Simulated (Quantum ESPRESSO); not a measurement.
# BAs: infrared lines

BAs in the cubic space group F4̄3m; a = 4.748 Å. Zone-centre modes computed with LDA in Quantum ESPRESSO (a plane-wave cutoff of 544 eV and 8 × 8 × 8 k-points), at the computed lattice constants. Each line is drawn with a width of 6 cm⁻¹, chosen for the plot; the lines are those of transverse modes, and the longitudinal ones of polar modes lie higher.

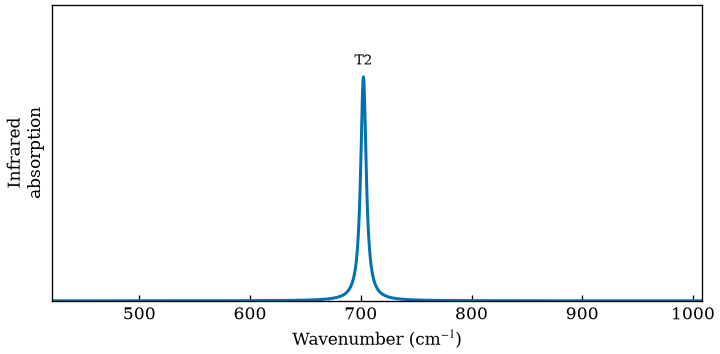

With two atoms in the primitive cell there are 3 optical modes. The two transverse ones lie at 702.4 cm⁻¹; the longitudinal one is lifted by its electric field.

Measured cost of this study's runs, whether or not they are used above (LDA, BAs, 2 atoms, k-mesh 8×8×8, cutoff 40 Ry), on shared hosts:

| program | run | hardware | wall time |
| --- | --- | --- | --- |
| Quantum ESPRESSO's pw.x | SCF | 4 MPI ranks of Intel Xeon Platinum 8375C at 2.90GHz (Ice Lake) | 2.7 s |
| Quantum ESPRESSO's ph.x | phonons by linear response | 4 MPI ranks of Intel Xeon Platinum 8375C at 2.90GHz (Ice Lake) | 13 s |
| Quantum ESPRESSO's dynmat.x | zone-centre modes, IR and Raman | 1 thread of Intel Xeon Platinum 8375C at 2.90GHz (Ice Lake) | 0.63 s |

Each time is that of one step. Some steps read the files of earlier runs, which need not all be listed here.

[This study's Quantum ESPRESSO runs used version 7.5.]
